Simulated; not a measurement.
**BH7O2Si2: a spread of methods and bases**

Aim: run BH7O2Si2 under a spread of inputs, and see what each costs and gives.

The runs use an electronic-structure code, Gaussian basis; the settings change from run to run.

### 1 The geometry

An earlier PBE0-D4 in a triple-zeta def2 set relaxation fixed the geometry.

12 atoms, charge 0, spin multiplicity 1.

Atoms are counted from 1 here; the program's logs count them from 0.

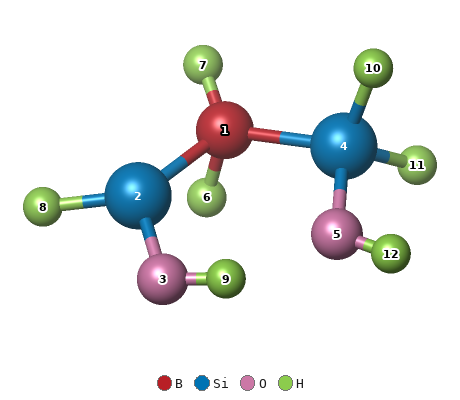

The structure; boron red, silicon blue, oxygen pink, hydrogen green; atoms are numbered from 1 in the order of the file.

Geometry (Å):

```xyz
12
charge 0, multiplicity 1
B    -1.1904    0.0366    0.4702
Si   -1.0838   -0.4110   -1.3505
O     0.2915   -0.2733   -2.1888
Si    0.5898    0.0554    1.3408
O     1.7408    0.0242    0.0975
H    -1.3393    1.1189   -0.1974
H    -2.2048   -0.1965    1.0585
H    -2.1639   -0.4464   -2.3724
H     1.0551   -0.1898   -1.5791
H     0.8261   -1.1335    2.2135
H     0.8969    1.2494    2.1848
H     2.6593    0.1109    0.3567
```

### 2 wB97/aug-cc-pVDZ

Set apart from the defaults: charge -1, multiplicity 2, restricted open-shell orbitals, atoms shaken by 0.03 Å, a point charge of 1.00 e beside it, high accuracy.

in.yaml

```yaml
crystal:
  periodic: [false, false, false]
  atoms:
    - {symbol: B, position_ang: [-1.166016, 0.077514, 0.460397]}
    - {symbol: Si, position_ang: [-1.099237, -0.406185, -1.362890]}
    - {symbol: O, position_ang: [0.301708, -0.248202, -2.223803]}
    - {symbol: Si, position_ang: [0.588488, 0.017330, 1.308712]}
    - {symbol: O, position_ang: [1.767747, 0.049390, 0.145657]}
    - {symbol: H, position_ang: [-1.316640, 1.111491, -0.195644]}
    - {symbol: H, position_ang: [-2.212462, -0.209196, 1.050444]}
    - {symbol: H, position_ang: [-2.156620, -0.463772, -2.388062]}
    - {symbol: H, position_ang: [1.060874, -0.202524, -1.583149]}
    - {symbol: H, position_ang: [0.837443, -1.129713, 2.191969]}
    - {symbol: H, position_ang: [0.905266, 1.270755, 2.211277]}
    - {symbol: H, position_ang: [2.663462, 0.116252, 0.340523]}
basis:
  gaussian: {orbitals: aug-cc-pVDZ, point_charges: [{charge: 1.00, position_ang: [7.176, 0.729, -0.056]}]}
total_charge: -1
magnetization: {spin_polarized: false, initial_magnetization: 1}
hamiltonian: {xc: {name: wB97}}
accuracy: high
output: {forces: true}
```

Command:

```bash
$ dft run in.yaml --threads 4 --pin off --events-out ev --progress --plain --max-ram 10444MiB
```

Log, shortened:

```text
Functional definition: wB97
  name "wB97"
  cite "Chai & Head-Gordon, J. Chem. Phys. 128, 084106 (2008) doi:10.1063/1.2834918"
  cite "Becke, J. Chem. Phys. 107, 8554 (1997) doi:10.1063/1.475007"
[...]
  # The coefficients of nought are those of the uniform gas.
[...]
      + integral(e_c_pw_opposite_spin*poly(b97_u_opposite, 1, cos1, cos2, cos3, cos4))
3666 factors; integrals over basis functions are off by at most 3.7e-9 eV
1081 factors; integrals over basis functions are off by at most 2.4e-9 eV
[...]
mean field -20643.68547278 eV, -758.6414483322 hartree, gradient 4.8e-8 eV, S^2 0.750000; 0 other end points of the search recorded, 0 dependent functions left out
[...]
reference -20643.68546686 eV, -758.6414481145 hartree; 29, 28 occupied and 157, 158 virtual orbitals, 3666 factors
Total energy: -20643.68546686 eV, -758.6414481145 hartree
Atom 0 at    -1.166016     0.077514     0.460397 Å, force    -0.978733    -1.289373     0.434434 eV/Å
Atom 1 at    -1.099237    -0.406185    -1.362890 Å, force     0.227738     0.066823     0.275989 eV/Å
Atom 2 at     0.301708    -0.248202    -2.223803 Å, force     0.677104    -0.078124     0.305798 eV/Å
Atom 3 at     0.588488     0.017330     1.308712 Å, force    -0.225842     1.877537     1.866361 eV/Å
Atom 4 at     1.767747     0.049390     0.145657 Å, force    -1.158619    -0.312785    -2.290584 eV/Å
Atom 5 at    -1.316640     1.111491    -0.195644 Å, force    -0.187418     0.885545    -0.317404 eV/Å
Atom 6 at    -2.212462    -0.209196     1.050444 Å, force     0.531713     0.227405    -0.270110 eV/Å
Atom 7 at    -2.156620    -0.463772    -2.388062 Å, force    -0.344654    -0.056800    -0.240369 eV/Å
Atom 8 at     1.060874    -0.202524    -1.583149 Å, force    -0.280205     0.131355    -0.276746 eV/Å
Atom 9 at     0.837443    -1.129713     2.191969 Å, force     0.035796    -0.595645     0.318551 eV/Å
Atom 10 at     0.905266     1.270755     2.211277 Å, force    -0.347698    -0.827912    -0.473396 eV/Å
Atom 11 at     2.663462     0.116252     0.340523 Å, force     3.552532     0.169817     0.546384 eV/Å
Dipole moment:    -4.721438    -0.714213    -0.631718 e Å
```

Wall time 82 s (4 threads of Arm Neoverse V1, shared host); peak memory 2 GiB.

Largest force 3.598 eV/Å.

### 3 PBE0-DH/def2-TZVP

in.yaml

```yaml
crystal:
  periodic: [false, false, false]
  atoms:
    - {symbol: B, position_ang: [-1.190401, 0.036615, 0.470210]}
    - {symbol: Si, position_ang: [-1.083835, -0.410996, -1.350507]}
    - {symbol: O, position_ang: [0.291459, -0.273303, -2.188763]}
    - {symbol: Si, position_ang: [0.589850, 0.055371, 1.340840]}
    - {symbol: O, position_ang: [1.740765, 0.024158, 0.097515]}
    - {symbol: H, position_ang: [-1.339328, 1.118918, -0.197450]}
    - {symbol: H, position_ang: [-2.204829, -0.196487, 1.058531]}
    - {symbol: H, position_ang: [-2.163865, -0.446425, -2.372418]}
    - {symbol: H, position_ang: [1.055074, -0.189832, -1.579052]}
    - {symbol: H, position_ang: [0.826062, -1.133495, 2.213480]}
    - {symbol: H, position_ang: [0.896855, 1.249407, 2.184845]}
    - {symbol: H, position_ang: [2.659294, 0.110871, 0.356671]}
basis:
  gaussian: {orbitals: def2-TZVP}
hamiltonian: {xc: {name: PBE0-DH}}
output: {forces: true}
```

The command is unchanged.

Log, shortened:

```text
Functional definition: PBE0-DH
  name "PBE0-DH"
  cite "Brémond & Adamo, J. Chem. Phys. 135, 024106 (2011) doi:10.1063/1.3604569"
  cite "Perdew, Burke & Ernzerhof, Phys. Rev. Lett. 77, 3865 (1996) doi:10.1103/PhysRevLett.77.3865"
[...]
1385 factors; integrals over basis functions are off by at most 1.6e-3 eV
[...]
mean field -20627.16733669 eV, -758.0344180270 hartree, gradient 1.0e-6 eV, S^2 0.000000; 0 other end points of the search recorded, 0 dependent functions left out
13 core orbitals not correlated: weight in the atoms' cores, before any rotation towards them, 1.000 or more for the frozen orbitals, at most 0.000 for the correlated occupied ones
reference -20627.16736053 eV, -758.0344189033 hartree; 15, 15 occupied and 181, 181 virtual orbitals, 1385 factors
second order -27.81396862 eV of doubles, -0.00000000 eV of singles
[...]
Atom 2 at     0.291459    -0.273303    -2.188763 Å, force    -0.028028    -0.005422     0.256322 eV/Å
Atom 3 at     0.589850     0.055371     1.340840 Å, force     0.122313     0.000450    -0.030673 eV/Å
Atom 4 at     1.740765     0.024158     0.097515 Å, force     0.065721     0.018025     0.181412 eV/Å
Atom 5 at    -1.339328     1.118918    -0.197450 Å, force     0.017306    -0.074159    -0.005638 eV/Å
Atom 6 at    -2.204829    -0.196487     1.058531 Å, force     0.060173     0.016123    -0.037820 eV/Å
Atom 7 at    -2.163865    -0.446425    -2.372418 Å, force     0.082046    -0.006826     0.090891 eV/Å
Atom 8 at     1.055074    -0.189832    -1.579052 Å, force    -0.176682    -0.018100    -0.130556 eV/Å
Atom 9 at     0.826062    -1.133495     2.213480 Å, force    -0.010083     0.083530    -0.061380 eV/Å
Atom 10 at     0.896855     1.249407     2.184845 Å, force    -0.016723    -0.085553    -0.060955 eV/Å
Atom 11 at     2.659294     0.110871     0.356671 Å, force    -0.202651    -0.017330    -0.046129 eV/Å
Dipole moment:     0.202624    -0.073794    -0.153477 e Å
```

Run time: 13 s. Hardware: 4 threads of Arm Neoverse V1, shared host; peak memory 0.69 GiB.

Largest force 0.258 eV/Å, dipole 1.27 D.

### 4 wPBEh/def2-TZVPP

Options: multiplicity 3, atoms shaken by 0.15 Å.

in.yaml

```yaml
crystal:
  periodic: [false, false, false]
  atoms:
    - {symbol: B, position_ang: [-1.213624, 0.043144, 0.234560]}
    - {symbol: Si, position_ang: [-1.274991, -0.681923, -1.569335]}
    - {symbol: O, position_ang: [0.435540, -0.322080, -2.036908]}
    - {symbol: Si, position_ang: [0.285398, -0.028899, 1.360176]}
    - {symbol: O, position_ang: [1.755182, 0.041548, -0.018315]}
    - {symbol: H, position_ang: [-1.464289, 1.063409, -0.139026]}
    - {symbol: H, position_ang: [-2.155176, -0.285436, 0.999892]}
    - {symbol: H, position_ang: [-2.091800, -0.673345, -2.544479]}
    - {symbol: H, position_ang: [0.966369, -0.118376, -1.487003]}
    - {symbol: H, position_ang: [0.966638, -1.198328, 1.922949]}
    - {symbol: H, position_ang: [0.755283, 1.190421, 2.228872]}
    - {symbol: H, position_ang: [2.758246, 0.151121, 0.290388]}
basis:
  gaussian: {orbitals: def2-TZVPP}
magnetization: {spin_polarized: true, initial_magnetization: 2}
hamiltonian: {xc: {name: wPBEh}}
output: {forces: true}
```

Launched as before.

Log, shortened:

```text
Functional definition: wPBEh
  name "wPBEh"
  cite "Heyd, Scuseria & Ernzerhof, J. Chem. Phys. 118, 8207 (2003) doi:10.1063/1.1564060"
  cite "Krukau, Vydrov, Izmaylov & Scuseria, J. Chem. Phys. 125, 224106 (2006) doi:10.1063/1.2404663"
  cite "Heyd & Scuseria, J. Chem. Phys. 120, 7274 (2004) doi:10.1063/1.1668634"
  cite "Ernzerhof & Perdew, J. Chem. Phys. 109, 3313 (1998) doi:10.1063/1.476928"
  cite "Perdew, Burke & Ernzerhof, Phys. Rev. Lett. 77, 3865 (1996) doi:10.1103/PhysRevLett.77.3865"
  parent pbe
[...]
1466 factors; their error is unknown
124 factors; integrals over basis functions are off by at most 4.4e-7 eV
[...]
mean field -20625.63018817 eV, -757.9779288611 hartree, gradient 2.6e-5 eV, S^2 2.009089; 8 other end points of the search recorded, 0 dependent functions left out
[...]
Atom 2 at     0.435540    -0.322080    -2.036908 Å, force   -15.119317    -5.201868   -11.959402 eV/Å
Atom 3 at     0.285398    -0.028899     1.360176 Å, force     5.381470     1.388801    -1.629224 eV/Å
Atom 4 at     1.755182     0.041548    -0.018315 Å, force     1.760446     0.663650     2.848675 eV/Å
Atom 5 at    -1.464289     1.063409    -0.139026 Å, force     0.001130     2.677926    -1.228593 eV/Å
Atom 6 at    -2.155176    -0.285436     0.999892 Å, force     0.352060    -0.675422    -0.981119 eV/Å
Atom 7 at    -2.091800    -0.673345    -2.544479 Å, force    -3.941188     0.890010    -4.467361 eV/Å
Atom 8 at     0.966369    -0.118376    -1.487003 Å, force    11.773701     4.571406    12.113405 eV/Å
Atom 9 at     0.966638    -1.198328     1.922949 Å, force    -0.680134    -0.560206     0.636541 eV/Å
Atom 10 at     0.755283     1.190421     2.228872 Å, force    -0.829157    -0.849172    -0.413205 eV/Å
Atom 11 at     2.758246     0.151121     0.290388 Å, force    -3.758877    -0.363595    -0.735466 eV/Å
Dipole moment:    -0.218988     0.100247     0.256002 e Å
```

It took 27 s on 4 threads of Arm Neoverse V1, shared host; peak memory 1.1 GiB.

Largest force 19.967 eV/Å, dipole 1.69 D, ⟨S²⟩ 2.009.

### 5 r2SCAN/cc-pVTZ-DK

This run has D3(BJ) with three-body dispersion, relativity set to scalar, high accuracy.

in.yaml

```yaml
crystal:
  periodic: [false, false, false]
  atoms:
    - {symbol: B, position_ang: [-1.190401, 0.036615, 0.470210]}
    - {symbol: Si, position_ang: [-1.083835, -0.410996, -1.350507]}
    - {symbol: O, position_ang: [0.291459, -0.273303, -2.188763]}
    - {symbol: Si, position_ang: [0.589850, 0.055371, 1.340840]}
    - {symbol: O, position_ang: [1.740765, 0.024158, 0.097515]}
    - {symbol: H, position_ang: [-1.339328, 1.118918, -0.197450]}
    - {symbol: H, position_ang: [-2.204829, -0.196487, 1.058531]}
    - {symbol: H, position_ang: [-2.163865, -0.446425, -2.372418]}
    - {symbol: H, position_ang: [1.055074, -0.189832, -1.579052]}
    - {symbol: H, position_ang: [0.826062, -1.133495, 2.213480]}
    - {symbol: H, position_ang: [0.896855, 1.249407, 2.184845]}
    - {symbol: H, position_ang: [2.659294, 0.110871, 0.356671]}
basis:
  gaussian: {orbitals: cc-pVTZ-DK}
hamiltonian: {xc: {name: r2SCAN}, dispersion: d3bjatm, pseudopotentials: {relativity: scalar}}
accuracy: high
output: {forces: true}
```

Launched as before.

Log, shortened:

```text
Functional definition: r2SCAN
  name "r2SCAN"
  cite "Furness, Kaplan, Ning, Perdew & Sun, J. Phys. Chem. Lett. 11, 8208 (2020) doi:10.1021/acs.jpclett.0c02405"
  cite "Furness, Kaplan, Ning, Perdew & Sun, J. Phys. Chem. Lett. 11, 9248 (2020) doi:10.1021/acs.jpclett.0c03077"
  parent r2scan
[...]
4595 factors; integrals over basis functions are off by at most 6.6e-9 eV
[...]
mean field -20675.92554087 eV, -759.8262489814 hartree, gradient 2.6e-8 eV, S^2 0.000000; 0 other end points of the search recorded, 0 dependent functions left out
[...]
reference -20675.92554193 eV, -759.8262490201 hartree; 28, 28 occupied and 228, 228 virtual orbitals, 4595 factors
Total energy: -20676.00717792 eV, -759.8292490877 hartree
Relativity: scalar
Atom 0 at    -1.190401     0.036615     0.470210 Å, force    -0.077579     0.042936     0.107730 eV/Å
[...]
Atom 2 at     0.291459    -0.273303    -2.188763 Å, force     0.267180     0.033688    -0.248394 eV/Å
Atom 3 at     0.589850     0.055371     1.340840 Å, force    -0.107214     0.004868     0.149974 eV/Å
Atom 4 at     1.740765     0.024158     0.097515 Å, force     0.074533    -0.011135    -0.223248 eV/Å
Atom 5 at    -1.339328     1.118918    -0.197450 Å, force    -0.003581    -0.017695     0.032532 eV/Å
Atom 6 at    -2.204829    -0.196487     1.058531 Å, force     0.044135     0.017825    -0.025745 eV/Å
Atom 7 at    -2.163865    -0.446425    -2.372418 Å, force    -0.019135     0.005244    -0.043988 eV/Å
Atom 8 at     1.055074    -0.189832    -1.579052 Å, force     0.028391    -0.000073     0.041442 eV/Å
Atom 9 at     0.826062    -1.133495     2.213480 Å, force    -0.008171    -0.020553     0.026351 eV/Å
Atom 10 at     0.896855     1.249407     2.184845 Å, force    -0.000448     0.021574     0.025562 eV/Å
Atom 11 at     2.659294     0.110871     0.356671 Å, force     0.060317     0.008398     0.031178 eV/Å
Dipole moment:     0.229318    -0.061247    -0.173297 e Å
```

Run time: 29 s. Hardware: 4 threads of Arm Neoverse V1, shared host; peak memory 1.9 GiB.

Largest force 0.366 eV/Å, dipole 1.41 D.

### 6 wB97/def2-TZVPP

Options: multiplicity 3, relativity set to scalar.

Edit in.yaml of step 5 so:

```diff
@@ -16,5 +16,5 @@
 basis:
-  gaussian: {orbitals: cc-pVTZ-DK}
-hamiltonian: {xc: {name: r2SCAN}, dispersion: d3bjatm, pseudopotentials: {relativity: scalar}}
-accuracy: high
+  gaussian: {orbitals: def2-TZVPP}
+magnetization: {spin_polarized: true, initial_magnetization: 2}
+hamiltonian: {xc: {name: wB97}, pseudopotentials: {relativity: scalar}}
 output: {forces: true}
```

The command is unchanged.

Log, shortened:

```text
Functional definition: wB97
  name "wB97"
  cite "Chai & Head-Gordon, J. Chem. Phys. 128, 084106 (2008) doi:10.1063/1.2834918"
  cite "Becke, J. Chem. Phys. 107, 8554 (1997) doi:10.1063/1.475007"
[...]
  # The coefficients of nought are those of the uniform gas.
[...]
      + integral(e_c_pw_opposite_spin*poly(b97_u_opposite, 1, cos1, cos2, cos3, cos4))
1460 factors; their error is unknown
509 factors; integrals over basis functions are off by at most 2.4e-5 eV
[...]
mean field -20671.05235401 eV, -759.6471626674 hartree, gradient 8.2e-5 eV, S^2 2.007018; 2 other end points of the search recorded, 0 dependent functions left out
[...]
reference -20671.05234406 eV, -759.6471623016 hartree; 29, 27 occupied and 246, 248 virtual orbitals, 1460 factors
Total energy: -20671.05234406 eV, -759.6471623016 hartree
Relativity: scalar
[...]
Atom 2 at     0.291459    -0.273303    -2.188763 Å, force     1.302124     0.709423     0.554393 eV/Å
Atom 3 at     0.589850     0.055371     1.340840 Å, force     0.682957    -0.874402    -0.044340 eV/Å
Atom 4 at     1.740765     0.024158     0.097515 Å, force     0.047021     0.106904     0.296989 eV/Å
Atom 5 at    -1.339328     1.118918    -0.197450 Å, force    -0.159976    -0.488102     0.194131 eV/Å
Atom 6 at    -2.204829    -0.196487     1.058531 Å, force     0.128356    -0.260727    -0.149313 eV/Å
Atom 7 at    -2.163865    -0.446425    -2.372418 Å, force    -0.214588     0.661729     0.642118 eV/Å
Atom 8 at     1.055074    -0.189832    -1.579052 Å, force    -0.069254     0.053450    -0.498139 eV/Å
Atom 9 at     0.826062    -1.133495     2.213480 Å, force    -0.044941     0.146274    -0.054816 eV/Å
Atom 10 at     0.896855     1.249407     2.184845 Å, force    -0.335899    -0.000830    -0.154089 eV/Å
Atom 11 at     2.659294     0.110871     0.356671 Å, force    -0.056367    -0.012510    -0.068029 eV/Å
Dipole moment:     0.298436     0.318499     0.412605 e Å
```

Run time: 23 s. Hardware: 4 threads of Arm Neoverse V1, shared host; peak memory 0.84 GiB.

Largest force 4.936 eV/Å, dipole 2.88 D, ⟨S²⟩ 2.007.

### 7 wB97M-V/def2-TZVP

This run has the search for lower states set to off.

Edit in.yaml of step 6 so:

```diff
@@ -16,5 +16,4 @@
 basis:
-  gaussian: {orbitals: def2-TZVPP}
-magnetization: {spin_polarized: true, initial_magnetization: 2}
-hamiltonian: {xc: {name: wB97}, pseudopotentials: {relativity: scalar}}
-output: {forces: true}
+  gaussian: {orbitals: def2-TZVP}
+hamiltonian: {xc: {name: wB97M-V}}
+scf: {lower_state_search: off}
```

Same command.

Log, shortened:

```text
Functional definition: wB97M-V
  name "wB97M-V"
  cite "Mardirossian & Head-Gordon, J. Chem. Phys. 144, 214110 (2016) doi:10.1063/1.4952647"
  cite "Becke, J. Chem. Phys. 107, 8554 (1997) doi:10.1063/1.475007"
  cite "Vydrov & Van Voorhis, J. Chem. Phys. 133, 244103 (2010) doi:10.1063/1.3521275"
  # Of w^i u^j: cxij and so on, Table III.
[...]
  gx(w, u) = 1 - cx + cx01*u + cx10*w
  gss(w, u) = css00 + css04*u^4 + css10*w + css20*w^2 + css43*w^4*u^3
  gos(w, u) = cos00 + cos10*w + (cos20 + cos21*u)*w^2 + (cos60 + cos61*u)*w^6
[...]
      + integral(e_c_pw_mod_opposite_spin*gos(b97_w_opposite, b97_u_opposite)) + vv10(b, c)
[...]
1283 factors; their error is unknown
351 factors; integrals over basis functions are off by at most 1.2e-5 eV
[...]
mean field -20640.83086410 eV, -758.5365433981 hartree, gradient 6.4e-6 eV, S^2 0.000000; 0 other end points of the search recorded, 0 dependent functions left out
reference -20640.83092298 eV, -758.5365455618 hartree; 28, 28 occupied and 181, 181 virtual orbitals, 1283 factors
Total energy: -20640.83092298 eV, -758.5365455618 hartree
Checks for a lower state left out: stability, starts, cluster_reference, orbital_swaps, neighbouring_geometries, increment
```

Wall time 6.5 s (4 threads of Arm Neoverse V1, shared host).

### 8 RPA/STO-3G

Set apart from the defaults: correlated electrons set to all, the search for lower states set to full.

Edit in.yaml of step 7 so:

```diff
@@ -16,4 +16,5 @@
 basis:
-  gaussian: {orbitals: def2-TZVP}
-hamiltonian: {xc: {name: wB97M-V}}
-scf: {lower_state_search: off}
+  gaussian: {orbitals: STO-3G}
+hamiltonian: {xc: {name: PBE0}}
+correlation: {method: rpa, electrons: all}
+scf: {lower_state_search: full}
```

The command is unchanged.

Log:

```text
Functional definition: PBE0
  name "PBE0"
  cite "Adamo & Barone, J. Chem. Phys. 110, 6158 (1999) doi:10.1063/1.478522"
  cite "Perdew, Burke & Ernzerhof, Phys. Rev. Lett. 77, 3865 (1996) doi:10.1103/PhysRevLett.77.3865"
  parent pbe
  parameter a = 0.25
  parameter kappa = 0.804
  parameter beta = 0.06672455060314922
  exchange = (1 - a)*pbe_x(kappa = kappa, mu = beta*pi^2/3) + a*exact_x
  correlation = pbe_c(beta = beta)
502 factors; integrals over basis functions are off by at most 5.8e-5 eV
mean field evaluation 1: about -20376.6281 eV, gradient 3.1e1 eV
mean field evaluation 2: about -20376.5949 eV, gradient 3.1e1 eV
mean field evaluation 4: about -20379.6056 eV, gradient 9.3e0 eV
mean field evaluation 8: about -20379.9046 eV, gradient 5.8e-2 eV
mean field evaluation 16: about -20379.9047 eV, gradient 3.1e-6 eV
mean field -20379.90466018 eV, -748.9476822661 hartree, gradient 3.1e-6 eV, S^2 0.000000; 0 other end points of the search recorded, 0 dependent functions left out
reference -20335.02112382 eV, -747.2982427278 hartree; 28, 28 occupied and 12, 12 virtual orbitals, 502 factors
Total energy: -20345.52447755 eV, -747.6842338583 hartree
```

Wall time 0.8 s (4 threads of Arm Neoverse V1, shared host).

[end of part 1 of 2]
